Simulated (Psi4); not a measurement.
# B3LYP/6-31G(d) (spherical functions) run of C4H5N (pyrrole)

Aim: the energy change on altering one bond length of C4H5N (pyrrole) at B3LYP/6-31G* (spherical functions), from 2 runs. 

The results are computed with Psi4 1.11.

**The experiment to reproduce.**

NIST CCCBDB quotes, for the gas: dipole moment 1.84 D.

The runs below try to reproduce these values; the comparison stands at the end.

## Step 1: The system as given

The species is C4H5N (10 atoms), typed as a singlet with charge 0. SMILES: `c1cc[nH]c1`. Geometry: relaxed at PBE0-D4/def2-TZVP.

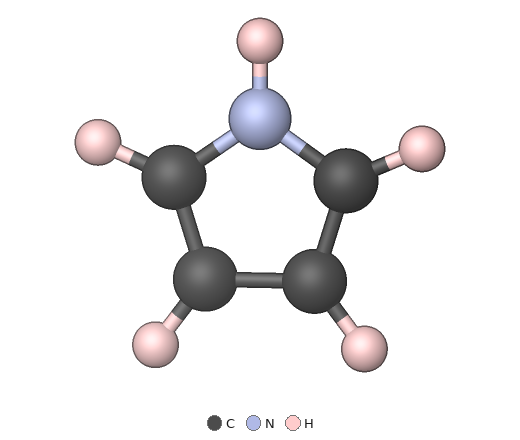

Viewed from a chosen angle; carbon dark grey, nitrogen light blue, hydrogen pink.

## Step 2: A single-point energy at B3LYP/6-31G(d) (spherical functions)

Contents of job.inp:

```
memory 1600 MB

molecule m {
  0 1
  C      0.72678867     1.12268629    -1.80733407
  C      1.41767254    -1.36891760    -1.11456047
  C      0.17064227    -1.93186702     1.08583663
  N     -1.23852650     0.12491090     1.73552447
  C     -0.91859587     1.99611771    -0.00642507
  H      1.36305945     2.16071285    -3.44194716
  H      2.68624569    -2.61122356    -2.11535942
  H      0.17461069    -3.61750272     2.22930991
  H     -2.34685087     0.24377467     3.26865928
  H     -1.87800982     3.78436554     0.17139816
  units au
  symmetry c1
  no_reorient
  no_com
}

set puream true
set e_convergence 1e-09
set d_convergence 1e-08
set scf_type pk
set dft_radial_points 99
set dft_spherical_points 590

e_tot, wfn = energy('b3lyp/6-31G*', return_wfn=True)
oeprop(wfn, 'LOWDIN_CHARGES', 'WIBERG_LOWDIN_INDICES', 'MULLIKEN_CHARGES')
print_variables()
```

The run is started by

```
psi4 -n 1 job.inp job.out
```

job.out, shortened:

```text
[...]
  Running in c1 symmetry.
[...]
  Nuclear repulsion =  161.734864080579968
[...]
  Multiplicity = 1
[...]
  Nalpha       = 18
  Nbeta        = 18
[...]
    Number of basis functions: 80
[...]
   @RKS iter   1:  -209.84702355569254    1.11437e-01   9.34406e-03 ADIIS/DIIS
[...]
   @RKS iter  11:  -210.16120647367981    2.84217e-14   8.35210e-09 DIIS
[...]
    Orbital Energies [Eh]
    ---------------------
    Doubly Occupied:
       1A    -14.366014     2A    -10.187895     3A    -10.187881
       4A    -10.151122     5A    -10.150754     6A     -0.970445
       7A     -0.763563     8A     -0.711721     9A     -0.583314
      10A     -0.556423    11A     -0.536984    12A     -0.421785
      13A     -0.416114    14A     -0.397611    15A     -0.379533
      16A     -0.364699    17A     -0.232853    18A     -0.201520
[...]
  @RKS Final Energy:  -210.16120647367981
   => Energetics <=
    Nuclear Repulsion Energy =            161.7348640805799675
    One-Electron Energy =                -602.8613371392622184
    Two-Electron Energy =                 255.6855273997644247
    DFT Exchange-Correlation Energy =     -24.7202608147620211
    Empirical Dispersion Energy =           0.0000000000000000
    VV10 Nonlocal Energy =                  0.0000000000000000
    Total Energy =                       -210.1612064736798118
[...]
 Multipole Moments:
 ------------------------------------------------------------------------------------
     Multipole            Electronic (a.u.)      Nuclear  (a.u.)        Total (a.u.)
 ------------------------------------------------------------------------------------
 L = 1.  Multiply by 2.5417464519 to convert [e a0] to [Debye]
 Dipole X            :         -0.1546240           -0.2915847           -0.4462087
 Dipole Y            :          0.3052344           -0.2573806            0.0478538
 Dipole Z            :         -0.5886796            1.2058342            0.6171546
 Magnitude           :                                                    0.7630675
[...]
  Mulliken Charges: (a.u.)
   Center  Symbol    Alpha    Beta     Spin     Total
       1     C     3.08546  3.08546  0.00000 -0.17092
       2     C     3.08547  3.08547  0.00000 -0.17093
       3     C     2.99292  2.99292  0.00000  0.01416
       4     N     3.76021  3.76021  0.00000 -0.52042
       5     C     2.99291  2.99291  0.00000  0.01417
       6     H     0.44114  0.44114  0.00000  0.11773
       7     H     0.44114  0.44114  0.00000  0.11772
       8     H     0.43214  0.43214  0.00000  0.13573
       9     H     0.33649  0.33649  0.00000  0.32703
      10     H     0.43214  0.43214  0.00000  0.13572
[...]
```

Wall time 14 s (1 thread of Intel Xeon 6975P-C (Granite Rapids), shared host); peak memory 0.91 GiB.

## Step 3: The distorted shape at the same level

Contents of calc.inp:

```
memory 1600 mb

molecule geom {
  C     -0.019451    -0.065079     0.081629
  C      0.346149    -1.383579     0.448229
  C     -0.313751    -1.681479     1.612629
  N     -1.059451    -0.593079     1.956429
  C     -0.890151     0.397121     1.034629
  H      0.721300     1.143400    -1.821400
  H      1.017449    -2.040979    -0.081371
  H     -0.311651    -2.573479     2.217729
  H     -1.645951    -0.530179     2.767729
  H     -1.397851     1.343421     1.128729
  symmetry c1
  no_reorient
  no_com
}

set basis 6-31G*
set puream true
set e_convergence 1e-09
set d_convergence 1e-08
set scf_type pk
set dft_radial_points 99
set dft_spherical_points 590

e_tot, wfn = energy('b3lyp', return_wfn=True)
```

The run is started by

```
psi4 -n 1 calc.inp calc.out
```

calc.out, shortened:

```text
[...]
  Running in c1 symmetry.
[...]
  Nuclear repulsion =  158.383329849751419
[...]
  Multiplicity = 1
[...]
  Nalpha       = 18
  Nbeta        = 18
[...]
    Number of basis functions: 80
[...]
   @RKS iter   1:  -209.38305635749478    3.34044e-01   1.10381e-02 DIIS/ADIIS
[...]
   @RKS iter  13:  -209.97069023810508   -1.15051e-10   9.33902e-09 DIIS
[...]
    Orbital Energies [Eh]
    ---------------------
    Doubly Occupied:
       1A    -14.382678     2A    -10.216738     3A    -10.207654
       4A    -10.206181     5A    -10.172321     6A     -0.988317
       7A     -0.778663     8A     -0.726458     9A     -0.591890
      10A     -0.554666    11A     -0.543497    12A     -0.431443
      13A     -0.421456    14A     -0.413856    15A     -0.387195
      16A     -0.258536    17A     -0.248932    18A     -0.217244
[...]
  @RKS Final Energy:  -209.97069023810508
   => Energetics <=
    Nuclear Repulsion Energy =            158.3833298497514193
    One-Electron Energy =                -595.5544146321494736
    Two-Electron Energy =                 251.7565170278984965
    DFT Exchange-Correlation Energy =     -24.5561224836055345
    Empirical Dispersion Energy =           0.0000000000000000
    VV10 Nonlocal Energy =                  0.0000000000000000
    Total Energy =                       -209.9706902381050782
[...]
 Multipole Moments:
 ------------------------------------------------------------------------------------
     Multipole            Electronic (a.u.)      Nuclear  (a.u.)        Total (a.u.)
 ------------------------------------------------------------------------------------
 L = 1.  Multiply by 2.5417464519 to convert [e a0] to [Debye]
 Dipole X            :         26.3931629          -27.0156853           -0.6225224
 Dipole Y            :         43.5846606          -43.8557529           -0.2710923
 Dipole Z            :        -68.7700504           69.8615025            1.0914520
 Magnitude           :                                                    1.2854154
[...]
```

It took 15 s on 1 thread of Intel Xeon 6975P-C (Granite Rapids), shared host; peak memory 0.89 GiB.

## Step 4: Summary of results

At B3LYP/6-31G* (spherical functions):

| quantity | value |
| --- | --- |
| first shape: total energy | -210.16121 Eh |
| first shape: dipole moment | 1.94 D |
| first shape: HOMO energy | -5.48 eV |
| first shape: LUMO energy | 1.48 eV |
| first shape: HOMO–LUMO gap | 6.97 eV |
| distorted shape: total energy | -209.97069 Eh |
| distorted shape: dipole moment | 3.27 D |
| distorted shape: HOMO energy | -5.91 eV |
| distorted shape: LUMO energy | -3.08 eV |
| distorted shape: HOMO–LUMO gap | 2.83 eV |
| energy change with the C1–H6 bond stretched from 1.079 to 2.373 Å | 5.184 eV |

One bond (distorted shape) is far stretched, which a spin-restricted single reference describes badly; a broken-symmetry solution may lie lower. With the C1–H6 bond stretched from 1.079 to 2.373 Å the energy rises by 5.18 eV (120 kcal/mol). The first shape isn't relaxed at this level, so the change isn't measured from a minimum. A restricted reference can't describe the breaking bond well at this length. Mulliken charges (first shape) run from -0.52 on N4 to +0.33 on H9; they depend strongly on the basis. The measured dipole moment is 1.84 D (NIST CCCBDB); the computed value is 0.10 D (5 %) too high.
